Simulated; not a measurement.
# YbMn₂Sb₂: which moments are parallel?

YbMn₂Sb₂, trigonal, space group P3̄m1 (No. 164). Collinear spins, PBE+U. Red arrows stand for moments up, blue ones for moments down; the arrows' direction in space is only a way to draw them. Other atoms are drawn small. Thin lines mark a cell that repeats in the calculation.

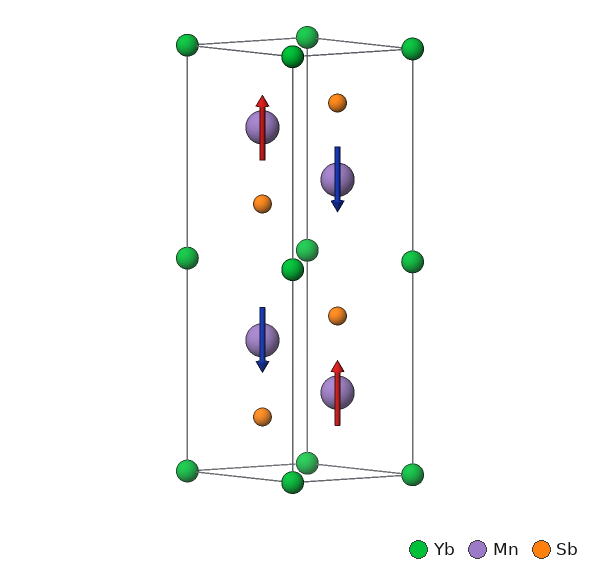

The Mn atoms carry 3.84 μB each, as the program attributes them to the atoms. Counted once each, as many moments point up as down, so the order is antiferromagnetic. Seen from any one Mn atom, all three Mn at 3.16 Å are antiparallel; all six Mn at 4.52 Å are parallel; all three Mn at 5.52 Å are antiparallel. One run doesn't tell whether another order has a lower energy.

Measured cost: 55 s on 4 threads of Arm Neoverse V1, shared host (SCF, PBE+U, spin-polarised, YbMn2Sb2, 10 atoms, k-mesh 10×10×3, cutoff 420 eV).
